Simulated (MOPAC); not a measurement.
# C4H5N (SMILES C=CCC#N): PM6-DH+, part 2 of 2

MOPAC 23.2.5. The steps go on from the part before.

## Step 3: The doublet cation: a geometry optimisation at PM6-DH+

The input, calc.mop:

```
PM6-DH+ DISP CHARGE=1 CYCLES=300 DOUBLET UHF GNORM=0.05 AUX(PRECISION=6) T=10M THREADS=1
C4H5N

C -1.140373 1 -0.702775 1 -0.730516 1
C -0.338123 1 -0.743189 1 0.329346 1
C 0.714807 1 0.276995 1 0.668899 1
C 0.811757 1 1.380376 1 -0.272340 1
N 0.896521 1 2.261258 1 -1.015468 1
H -1.127073 1 0.078834 1 -1.479378 1
H -1.884584 1 -1.461271 1 -0.933810 1
H -0.392229 1 -1.557335 1 1.057254 1
H 0.514408 1 0.684131 1 1.692937 1
H 1.709449 1 -0.233115 1 0.740870 1
```

Started as:

```console
$ mopac calc.mop
```

calc.out:

```text
MOPAC v23.2.5
PM6-DH+ CALCULATION RESULTS

 *  PM6-DH+    - CORRECT DISPERSION AND HYDROGEN BOND TERMS USING PM6-DH+
 *  DOUBLET    - SPIN STATE DEFINED AS A DOUBLET
 *  UHF        - UNRESTRICTED HARTREE-FOCK CALCULATION
 *
 *
 *
 *                 CHARGE ON SYSTEM = +1
 *
 *
 *
 *  THREADS=1  - MULTI-THREADING NOT USED
 *  CYCLES=    - DO A MAXIMUM OF 300 STEPS
 *  GNORM      - EXIT WHEN GRADIENT NORM DROPS BELOW 0.050
 *  AUX        - OUTPUT AUXILIARY INFORMATION
 *  DISP       - PRINT DISPERSION AND HYDROGEN BOND ENERGIES
PM6-DH+ DISP CHARGE=1 CYCLES=300 DOUBLET UHF GNORM=0.05 AUX(PRECISION=6) T=10M THREADS=1
 C4H5N

   ATOM   CHEMICAL          X               Y               Z
  NUMBER   SYMBOL      (ANGSTROMS)     (ANGSTROMS)     (ANGSTROMS)

     1       C         -1.14037300  *  -0.70277500  *  -0.73051600  *
     2       C         -0.33812300  *  -0.74318900  *   0.32934600  *
     3       C          0.71480700  *   0.27699500  *   0.66889900  *
     4       C          0.81175700  *   1.38037600  *  -0.27234000  *
     5       N          0.89652100  *   2.26125800  *  -1.01546800  *
     6       H         -1.12707300  *   0.07883400  *  -1.47937800  *
     7       H         -1.88458400  *  -1.46127100  *  -0.93381000  *
     8       H         -0.39222900  *  -1.55733500  *   1.05725400  *
     9       H          0.51440800  *   0.68413100  *   1.69293700  *
    10       H          1.70944900  *  -0.23311500  *   0.74087000  *

          CARTESIAN COORDINATES

    NO.       ATOM           X           Y           Z

     1         C         -1.1404     -0.7028     -0.7305
     2         C         -0.3381     -0.7432      0.3293
     3         C          0.7148      0.2770      0.6689
     4         C          0.8118      1.3804     -0.2723
     5         N          0.8965      2.2613     -1.0155
     6         H         -1.1271      0.0788     -1.4794
     7         H         -1.8846     -1.4613     -0.9338
     8         H         -0.3922     -1.5573      1.0573
     9         H          0.5144      0.6841      1.6929
    10         H          1.7094     -0.2331      0.7409

 "Third-Generation Hydrogen-Bonding Corrections for Semiempirical QM Methods and Force Fields"

           Empirical Formula: C4 H5 N  =    10 atoms

      MOLECULAR POINT GROUP   :   Cs

 DOUBLET STATE CALCULATION

          UHF CALCULATION, NO. OF ALPHA ELECTRONS =   13
                           NO. OF BETA  ELECTRONS =   12

          Geometry optimization using EF

          DIAGONAL MATRIX USED AS START HESSIAN

 CYCLE:     1 TIME:   0.008 TIME LEFT: 10.00M  GRAD.:   187.445 HEAT:  276.5584
 CYCLE:     2 TIME:   0.000 TIME LEFT: 10.00M  GRAD.:    91.307 HEAT:  271.9335
 CYCLE:     3 TIME:   0.008 TIME LEFT: 10.00M  GRAD.:    72.950 HEAT:  270.2192
 CYCLE:     4 TIME:   0.008 TIME LEFT: 10.00M  GRAD.:    26.723 HEAT:  269.6647
 CYCLE:     5 TIME:   0.000 TIME LEFT: 10.00M  GRAD.:    13.459 HEAT:  269.5048
 CYCLE:     6 TIME:   0.008 TIME LEFT: 10.00M  GRAD.:    14.065 HEAT:  269.3879
 CYCLE:     7 TIME:   0.000 TIME LEFT: 10.00M  GRAD.:    12.461 HEAT:  269.2961
 CYCLE:     8 TIME:   0.008 TIME LEFT: 10.00M  GRAD.:    13.910 HEAT:  269.2525
 CYCLE:     9 TIME:   0.000 TIME LEFT: 10.00M  GRAD.:     3.758 HEAT:  269.1960
 CYCLE:    10 TIME:   0.000 TIME LEFT: 10.00M  GRAD.:     3.278 HEAT:  269.1837
 CYCLE:    11 TIME:   0.008 TIME LEFT: 10.00M  GRAD.:     3.330 HEAT:  269.1759
 CYCLE:    12 TIME:   0.000 TIME LEFT: 10.00M  GRAD.:     1.406 HEAT:  269.1696
 CYCLE:    13 TIME:   0.000 TIME LEFT: 10.00M  GRAD.:     1.928 HEAT:  269.1681
 CYCLE:    14 TIME:   0.008 TIME LEFT: 10.00M  GRAD.:     0.962 HEAT:  269.1664
 CYCLE:    15 TIME:   0.000 TIME LEFT: 10.00M  GRAD.:     0.589 HEAT:  269.1657
 CYCLE:    16 TIME:   0.000 TIME LEFT: 10.00M  GRAD.:     0.538 HEAT:  269.1653
 CYCLE:    17 TIME:   0.008 TIME LEFT: 10.00M  GRAD.:     0.569 HEAT:  269.1651
 CYCLE:    18 TIME:   0.000 TIME LEFT: 10.00M  GRAD.:     0.451 HEAT:  269.1650
 CYCLE:    19 TIME:   0.000 TIME LEFT: 10.00M  GRAD.:     0.351 HEAT:  269.1646
 CYCLE:    20 TIME:   0.008 TIME LEFT: 10.00M  GRAD.:     0.241 HEAT:  269.1643
 CYCLE:    21 TIME:   0.000 TIME LEFT: 10.00M  GRAD.:     0.161 HEAT:  269.1642
 CYCLE:    22 TIME:   0.000 TIME LEFT: 10.00M  GRAD.:     0.160 HEAT:  269.1641
 CYCLE:    23 TIME:   0.000 TIME LEFT: 10.00M  GRAD.:     0.134 HEAT:  269.1640
 CYCLE:    24 TIME:   0.008 TIME LEFT: 10.00M  GRAD.:     0.411 HEAT:  269.1636
 CYCLE:    25 TIME:   0.000 TIME LEFT: 10.00M  GRAD.:     2.753 HEAT:  269.1665
 CYCLE:    26 TIME:   0.016 TIME LEFT: 10.00M  GRAD.:     1.466 HEAT:  269.1688
 CYCLE:    27 TIME:   0.008 TIME LEFT: 10.00M  GRAD.:     3.072 HEAT:  269.1674
 CYCLE:    28 TIME:   0.000 TIME LEFT: 10.00M  GRAD.:     3.980 HEAT:  269.1726
 CYCLE:    29 TIME:   0.008 TIME LEFT: 10.00M  GRAD.:     0.487 HEAT:  269.1631
 CYCLE:    30 TIME:   0.000 TIME LEFT: 10.00M  GRAD.:     0.516 HEAT:  269.1628
 CYCLE:    31 TIME:   0.008 TIME LEFT: 10.00M  GRAD.:     0.474 HEAT:  269.1623
 CYCLE:    32 TIME:   0.000 TIME LEFT: 10.00M  GRAD.:     0.483 HEAT:  269.1622
 CYCLE:    33 TIME:   0.000 TIME LEFT: 10.00M  GRAD.:     0.382 HEAT:  269.1616
 CYCLE:    34 TIME:   0.008 TIME LEFT: 10.00M  GRAD.:     0.633 HEAT:  269.1592
 CYCLE:    35 TIME:   0.008 TIME LEFT: 10.00M  GRAD.:     1.517 HEAT:  269.1593
 CYCLE:    36 TIME:   0.008 TIME LEFT: 10.00M  GRAD.:     6.838 HEAT:  269.1216
 CYCLE:    37 TIME:   0.016 TIME LEFT: 10.00M  GRAD.:     9.664 HEAT:  269.1116
 CYCLE:    38 TIME:   0.000 TIME LEFT: 10.00M  GRAD.:     3.159 HEAT:  269.0895
 CYCLE:    39 TIME:   0.000 TIME LEFT: 10.00M  GRAD.:     2.245 HEAT:  269.0697
 CYCLE:    40 TIME:   0.008 TIME LEFT: 10.00M  GRAD.:     4.343 HEAT:  269.0405
 CYCLE:    41 TIME:   0.000 TIME LEFT: 10.00M  GRAD.:     5.793 HEAT:  268.9990
 CYCLE:    42 TIME:   0.000 TIME LEFT: 10.00M  GRAD.:     5.276 HEAT:  268.8675
 CYCLE:    43 TIME:   0.008 TIME LEFT: 10.00M  GRAD.:     8.207 HEAT:  268.7413
 CYCLE:    44 TIME:   0.000 TIME LEFT: 10.00M  GRAD.:    26.786 HEAT:  268.7292
 CYCLE:    45 TIME:   0.008 TIME LEFT: 10.00M  GRAD.:    19.226 HEAT:  268.5629
 CYCLE:    46 TIME:   0.008 TIME LEFT: 10.00M  GRAD.:     8.719 HEAT:  268.3486
 CYCLE:    47 TIME:   0.000 TIME LEFT: 10.00M  GRAD.:    13.255 HEAT:  268.1491
 CYCLE:    48 TIME:   0.000 TIME LEFT: 10.00M  GRAD.:    10.199 HEAT:  268.0147
 CYCLE:    49 TIME:   0.008 TIME LEFT: 10.00M  GRAD.:     6.101 HEAT:  267.9136
 CYCLE:    50 TIME:   0.000 TIME LEFT: 10.00M  GRAD.:     7.572 HEAT:  267.8848
 CYCLE:    51 TIME:   0.008 TIME LEFT: 10.00M  GRAD.:     2.620 HEAT:  267.8487
 CYCLE:    52 TIME:   0.000 TIME LEFT: 10.00M  GRAD.:     1.722 HEAT:  267.8318
 CYCLE:    53 TIME:   0.000 TIME LEFT: 10.00M  GRAD.:     1.172 HEAT:  267.8265
 CYCLE:    54 TIME:   0.008 TIME LEFT: 10.00M  GRAD.:     1.336 HEAT:  267.8208
 CYCLE:    55 TIME:   0.000 TIME LEFT: 10.00M  GRAD.:     1.557 HEAT:  267.8163
 CYCLE:    56 TIME:   0.008 TIME LEFT: 10.00M  GRAD.:     1.720 HEAT:  267.8123
 CYCLE:    57 TIME:   0.000 TIME LEFT: 10.00M  GRAD.:     1.907 HEAT:  267.8050
 CYCLE:    58 TIME:   0.000 TIME LEFT: 10.00M  GRAD.:     1.578 HEAT:  267.7963
 CYCLE:    59 TIME:   0.008 TIME LEFT: 10.00M  GRAD.:     2.833 HEAT:  267.7856
 CYCLE:    60 TIME:   0.000 TIME LEFT: 10.00M  GRAD.:     1.960 HEAT:  267.7769
 CYCLE:    61 TIME:   0.000 TIME LEFT: 10.00M  GRAD.:     1.188 HEAT:  267.7581
 CYCLE:    62 TIME:   0.008 TIME LEFT: 10.00M  GRAD.:     1.101 HEAT:  267.7431
 CYCLE:    63 TIME:   0.000 TIME LEFT: 10.00M  GRAD.:     1.848 HEAT:  267.7132
 CYCLE:    64 TIME:   0.008 TIME LEFT: 10.00M  GRAD.:     1.778 HEAT:  267.7055
 CYCLE:    65 TIME:   0.000 TIME LEFT: 10.00M  GRAD.:     1.311 HEAT:  267.7006
 CYCLE:    66 TIME:   0.000 TIME LEFT: 10.00M  GRAD.:     0.959 HEAT:  267.6993
 CYCLE:    67 TIME:   0.016 TIME LEFT: 10.00M  GRAD.:     1.924 HEAT:  267.7006
 CYCLE:    68 TIME:   0.000 TIME LEFT: 10.00M  GRAD.:     0.533 HEAT:  267.6969
 CYCLE:    69 TIME:   0.008 TIME LEFT: 10.00M  GRAD.:     0.643 HEAT:  267.6971
 CYCLE:    70 TIME:   0.000 TIME LEFT: 10.00M  GRAD.:     0.213 HEAT:  267.6966
 CYCLE:    71 TIME:   0.008 TIME LEFT: 10.00M  GRAD.:     0.164 HEAT:  267.6965
 CYCLE:    72 TIME:   0.000 TIME LEFT: 10.00M  GRAD.:     0.116 HEAT:  267.6965
 CYCLE:    73 TIME:   0.000 TIME LEFT: 10.00M  GRAD.:     0.105 HEAT:  267.6964
 CYCLE:    74 TIME:   0.000 TIME LEFT: 10.00M  GRAD.:     0.140 HEAT:  267.6963
 CYCLE:    75 TIME:   0.008 TIME LEFT: 10.00M  GRAD.:     0.119 HEAT:  267.6963
 CYCLE:    76 TIME:   0.000 TIME LEFT: 10.00M  GRAD.:     0.081 HEAT:  267.6963
 CYCLE:    77 TIME:   0.000 TIME LEFT: 10.00M  GRAD.:     0.080 HEAT:  267.6963
 CYCLE:    78 TIME:   0.008 TIME LEFT: 10.00M  GRAD.:     0.181 HEAT:  267.6965
 CYCLE:    79 TIME:   0.000 TIME LEFT: 10.00M  GRAD.:     0.081 HEAT:  267.6964
 CYCLE:    80 TIME:   0.008 TIME LEFT: 10.00M  GRAD.:     2.532 HEAT:  267.7052
 CYCLE:    81 TIME:   0.000 TIME LEFT: 10.00M  GRAD.:     0.224 HEAT:  267.6963
 CYCLE:    82 TIME:   0.000 TIME LEFT: 10.00M  GRAD.:     0.375 HEAT:  267.6963
 CYCLE:    83 TIME:   0.008 TIME LEFT:  9.99M  GRAD.:     0.231 HEAT:  267.6963
 CYCLE:    84 TIME:   0.000 TIME LEFT:  9.99M  GRAD.:     1.981 HEAT:  267.7029
 CYCLE:    85 TIME:   0.000 TIME LEFT:  9.99M  GRAD.:     0.115 HEAT:  267.6963
 CYCLE:    86 TIME:   0.008 TIME LEFT:  9.99M  GRAD.:     0.188 HEAT:  267.6965
 CYCLE:    87 TIME:   0.000 TIME LEFT:  9.99M  GRAD.:     0.131 HEAT:  267.6964
 CYCLE:    88 TIME:   0.000 TIME LEFT:  9.99M  GRAD.:     0.052 HEAT:  267.6964

 HEAT OF FORMATION IS ESSENTIALLY STATIONARY

 -------------------------------------------------------------------------------
 PM6-DH+ DISP CHARGE=1 CYCLES=300 DOUBLET UHF GNORM=0.05 AUX(PRECISION=6) T=10M THREADS=1
 C4H5N

     GEOMETRY OPTIMISED USING EIGENVECTOR FOLLOWING (EF).
     SCF FIELD WAS ACHIEVED

                              PM6-DH+ CALCULATION

          FINAL HEAT OF FORMATION =        267.69638 KCAL/MOL =    1120.04165 KJ/MOL

          TOTAL ENERGY            =     -16746.50517 KCAL/MOL = ELECTRONIC ENERGY + CORE-CORE REPULSION
          ENERGY OF ATOMS         =      17014.79740 KCAL/MOL
                              SUM =        268.29223 KCAL/MOL
          DISPERSION ENERGY       =         -0.59585 KCAL/MOL
                              SUM =        267.69638 KCAL/MOL = FINAL HEAT OF FORMATION

          TOTAL ENERGY            =       -726.19720 EV
          ELECTRONIC ENERGY       =      -2488.31032 EV
          CORE-CORE REPULSION     =       1762.11313 EV
          COSMO AREA              =        115.15 SQUARE ANGSTROMS
          COSMO VOLUME            =        100.41 CUBIC ANGSTROMS

          GRADIENT NORM           =          0.05240          =       0.01657 PER ATOM
          IONIZATION POTENTIAL    =         17.026645 EV
          ALPHA SOMO LUMO (EV)    =        -17.027 -7.547
          BETA  SOMO LUMO (EV)    =        -17.105 -8.749
          NO. OF ALPHA ELECTRONS  =         13
          NO. OF BETA  ELECTRONS  =         12
          MOLECULAR WEIGHT        =         67.0902         POINT GROUP:  C1

          MOLECULAR DIMENSIONS (Angstroms)

            Atom       Atom       Distance
            H     8    N     5     4.56388
            H     7    H    10     4.14218
            H     9    H     6     2.63503

          SCF CALCULATIONS        =        110

          WALL-CLOCK TIME         =      0.328 SECONDS
          COMPUTATION TIME        =      0.329 SECONDS

   ATOM   CHEMICAL          X               Y               Z
  NUMBER   SYMBOL      (ANGSTROMS)     (ANGSTROMS)     (ANGSTROMS)

     1       C         -1.13522782  *  -0.71348486  *  -0.76988952  *
     2       C         -0.29545522  *  -0.74458001  *   0.34566545  *
     3       C          0.71114391  *   0.26596188  *   0.65102109  *
     4       C          0.77932046  *   1.39329320  *  -0.26019839  *
     5       N          0.84615000  *   2.29534042  *  -0.97528812  *
     6       H         -0.80842350  *  -0.38134587  *  -1.76927101  *
     7       H         -2.19071549  *  -1.02510726  *  -0.73381458  *
     8       H         -0.38292572  *  -1.60162584  *   1.05745545  *
     9       H          0.60309724  *   0.64742753  *   1.72589077  *
    10       H          1.74627897  *  -0.21988975  *   0.74721421  *

                             CARTESIAN COORDINATES

   1    C       -1.135227825    -0.713484862    -0.769889518
   2    C       -0.295455215    -0.744580012     0.345665447
   3    C        0.711143914     0.265961882     0.651021085
   4    C        0.779320463     1.393293196    -0.260198394
   5    N        0.846149995     2.295340423    -0.975288116
   6    H       -0.808423499    -0.381345873    -1.769271010
   7    H       -2.190715488    -1.025107257    -0.733814575
   8    H       -0.382925715    -1.601625838     1.057455450
   9    H        0.603097238     0.647427526     1.725890773
  10    H        1.746278967    -0.219889746     0.747214215

           Empirical Formula: C4 H5 N  =    10 atoms

      MOLECULAR POINT GROUP   :   C1

          ALPHA EIGENVALUES
 -36.20687 -35.26039 -31.69463 -27.31342 -23.66833 -22.84633 -21.57133 -20.86075
 -20.16287 -18.05254 -17.94110 -17.14542 -17.02664  -7.54716  -3.75013  -3.29742
  -3.03269  -2.71880  -2.44334  -1.74702  -1.32404  -1.03423  -0.92159  -0.62673
   1.03271

           BETA EIGENVALUES
 -36.17410 -35.08233 -31.45945 -27.12873 -23.49823 -22.57585 -21.21274 -20.66866
 -19.99730 -17.95367 -17.62113 -17.10492  -8.74938  -6.18253  -3.66915  -3.27474
  -2.85027  -2.59828  -2.39804  -1.64879  -1.24436  -0.87164  -0.75061  -0.57982
   1.03597

              NET ATOMIC CHARGES AND DIPOLE CONTRIBUTIONS

  ATOM NO.   TYPE          CHARGE      No. of ELECS.   s-Pop       p-Pop
    1          C          -0.090362        4.0904     1.19295     2.89742
    2          C           0.228978        3.7710     1.17258     2.59845
    3          C          -0.336611        4.3366     1.07849     3.25812
    4          C          -0.016330        4.0163     1.11086     2.90547
    5          N          -0.028323        5.0283     1.80408     3.22424
    6          H           0.239605        0.7604     0.76040
    7          H           0.235254        0.7647     0.76475
    8          H           0.212792        0.7872     0.78721
    9          H           0.276179        0.7238     0.72382
   10          H           0.278817        0.7212     0.72118
 DIPOLE           X         Y         Z       TOTAL
 POINT-CHG.    -2.642    -6.319     2.253     7.210
 HYBRID        -0.005    -0.542     0.464     0.714
 SUM           -2.647    -6.862     2.717     7.841

          ATOMIC ORBITAL ELECTRON POPULATIONS

     Atom    s        px        py        pz
    1  C   1.19295   1.09919   0.72780   1.07043
    2  C   1.17258   0.76145   0.94480   0.89220
    3  C   1.07849   1.10252   1.02203   1.13357
    4  C   1.11086   0.99357   0.94972   0.96218
    5  N   1.80408   1.01620   1.11534   1.09271
    6  H   0.76040
    7  H   0.76475
    8  H   0.78721
    9  H   0.72382
   10  H   0.72118

                    (SZ)    =    0.500000
                    (S**2)  =    0.755327

          ATOMIC ORBITAL SPIN POPULATIONS

    Atom   Total    s     px     py     pz
         Atomic
    1  C  0.6553  0.011  0.024  0.599  0.021
    2  C  0.2837  0.002  0.162  0.017  0.104
    3  C  0.0290  0.000  0.037 -0.007 -0.001
    4  C -0.0051 -0.001 -0.002 -0.001 -0.001
    5  N  0.0060  0.000  0.003  0.002  0.000
    6  H -0.0089 -0.009
    7  H -0.0107 -0.011
    8  H  0.0056  0.006
    9  H  0.0161  0.016
   10  H  0.0290  0.029

 *                    *
 * JOB ENDED NORMALLY *
 *                    *

 TOTAL JOB TIME:             0.33 SECONDS

 == MOPAC DONE ==
```

It took 0.36 s on 1 thread of Arm Neoverse N1, shared host.

Step by step:

| step | energy from the first frame kept (eV) | largest force (eV/Å) |
| --- | --- | --- |
| 0 | 0.0000 | 6.1571 |
| 4 | -0.3059 | 0.2473 |
| 8 | -0.3193 | 0.0739 |
| 12 | -0.3205 | 0.0532 |
| 16 | -0.3206 | 0.0129 |
| 20 | -0.3206 | 0.0033 |
| 24 | -0.3205 | 0.0740 |
| 28 | -0.3207 | 0.0099 |
| 32 | -0.3208 | 0.0084 |
| 36 | -0.3229 | 0.2695 |
| 40 | -0.3278 | 0.1619 |
| 44 | -0.3467 | 0.4694 |
| 48 | -0.3749 | 0.1592 |
| 52 | -0.3787 | 0.0268 |
| 56 | -0.3796 | 0.0391 |
| 60 | -0.3816 | 0.0207 |
| 64 | -0.3841 | 0.0331 |
| 68 | -0.3843 | 0.0189 |
| 72 | -0.3843 | 0.0023 |
| 76 | -0.3843 | 0.0023 |
| 80 | -0.3843 | 0.0061 |
| 84 | -0.3843 | 0.0034 |
| 87 | -0.3843 | 0.0013 |

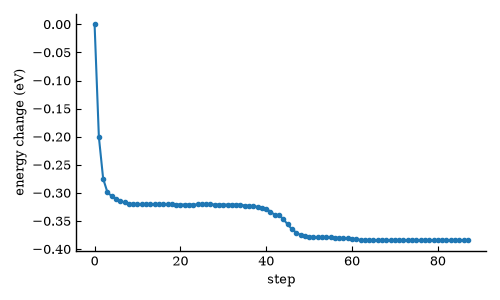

Energy along the run.

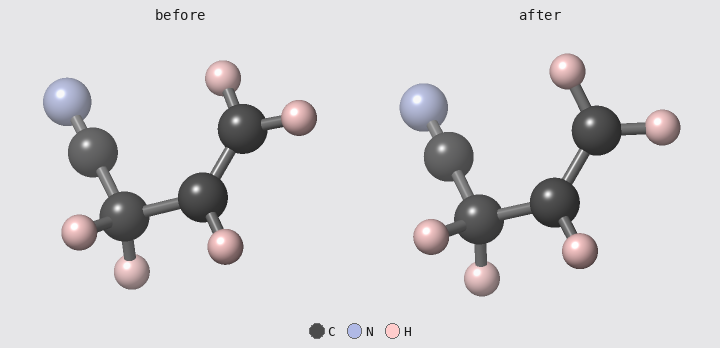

Before and after, at one scale.

After the run. Bond lengths: C1–C2 1.397 Å, C2–C3 1.459 Å, C3–C4 1.451 Å, C4–N5 1.153 Å, C1–H6 1.103 Å, C1–H7 1.101 Å, C2–H8 1.118 Å, C3–H9 1.146 Å, C3–H10 1.148 Å. Some angles: C1–C2–C3 124.5°, C2–C3–C4 116.1°, C3–C4–N5 179.2°, C1–C2–H8 118.6°, C3–C2–H8 116.9°, C2–C1–H6 123.5°, C2–C1–H7 122.9°, C2–C3–H9 111.2°, C2–C3–H10 110.3°, C4–C3–H9 109.6°.

## Step 4: Summary of results

This closing draws on all 2 parts.

Level: PM6-DH+.

| quantity | value |
| --- | --- |
| run 1, PM6-DH+: total energy at the end | -27.05133 Eh |
| run 1, PM6-DH+: dipole moment | 3.70 D |
| run 1, PM6-DH+: HOMO energy | -10.71 eV |
| run 1, PM6-DH+: LUMO energy | 0.69 eV |
| run 1, PM6-DH+: HOMO–LUMO gap | 11.40 eV |
| run 1, PM6-DH+: dispersion energy | -2.35 kJ/mol |
| run 1, PM6-DH+: heat of formation | 39.3 kcal/mol |
| doublet cation: total energy at the end | -26.68725 Eh |
| doublet cation: HOMO energy (over α and β) | -17.03 eV |
| doublet cation: LUMO energy (over α and β) | -8.75 eV |
| doublet cation: dispersion energy | -2.49 kJ/mol |
| doublet cation: heat of formation | 267.7 kcal/mol |
| doublet cation: ⟨S²⟩ | 0.755 |
| adiabatic ionisation energy (to the doublet cation, no zero-point term) | 9.905 eV |

In words: The adiabatic ionisation energy (to the doublet cation, no zero-point term) is 9.91 eV (956 kJ/mol). The optimisation (run 1, PM6-DH+) took 43 steps and changed the energy by -0.043 eV. The measured heat of formation at 298 K is 38.2 kcal/mol (CRC Handbook of Chemistry and Physics); the method is off by +1.1 kcal/mol. The optimisation (doublet cation) took 87 steps and changed the energy by -0.384 eV.
